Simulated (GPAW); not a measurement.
**CdTe: density, localisation and related maps**

```
CELL_PARAMETERS angstrom
4.53255 2.61687 -3.70082
0.00000 5.23374 3.70082
4.53255 -2.61687 3.70082
ATOMIC_POSITIONS crystal
Te 0.25000 0.75000 0.25000
Te 0.25000 0.25000 0.75000
Te 0.75000 0.25000 0.25000
Te 0.75000 0.75000 0.75000
Cd 0.00000 0.00000 0.00000
Cd 0.00000 0.50000 0.50000
Cd 0.50000 0.50000 0.00000
Cd 0.50000 0.00000 0.50000
```

Space group F-43m; computed pressure about 3 GPa in this cell; spin-polarised.

Theory: Kohn-Sham DFT of a periodic cell, r2SCAN, GPAW PAW data sets (gpaw-data 1.2.1) in GPAW 26.7.0.

The density is the valence pseudo-density of a PAW calculation; it isn't the true density close to the nuclei.

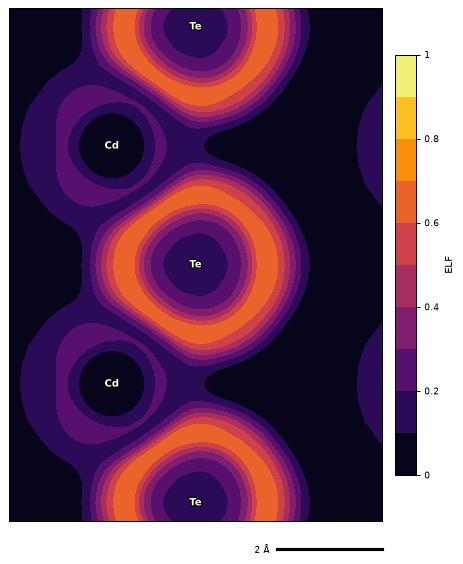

Figure 1. Electron localisation function on the (101) plane of the conventional cell.

**Read the bonding off the picture.**

The plane passes through Te and Cd nuclei. Cd–Te (2.78 Å): the ELF is about 0.50 at the midpoint.

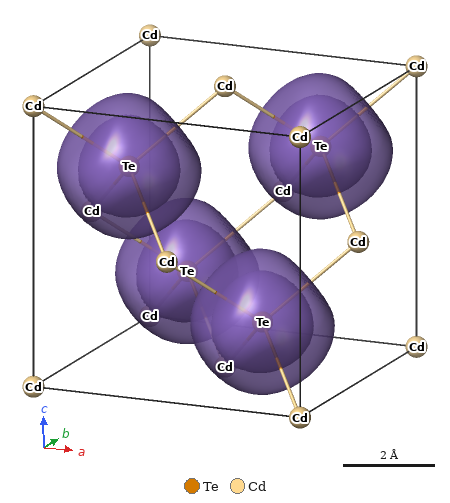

Figure 2. Isosurface of the ELF at 0.55 (purple), seen slightly off an axis. Only the valence region is drawn (cores and ρ < 0.01 e/Å³ removed). Sticks mark near contacts.

**Describe the localisation domains.**

The surface consists of four regions wrapped around Te (the valence shell of each), counted in one cell of 8 atoms. Any copies at cell faces, edges or corners count once.

**Does the calculation give a band gap?**

It is gapped, with a Kohn–Sham gap of 1.4 eV on the k-point mesh, an upper bound to the gap of this method.

The GPAW run behind this (2 atoms in its input) took 2.4 min on one thread of Arm Neoverse V1. The host was shared, so the time is rough.
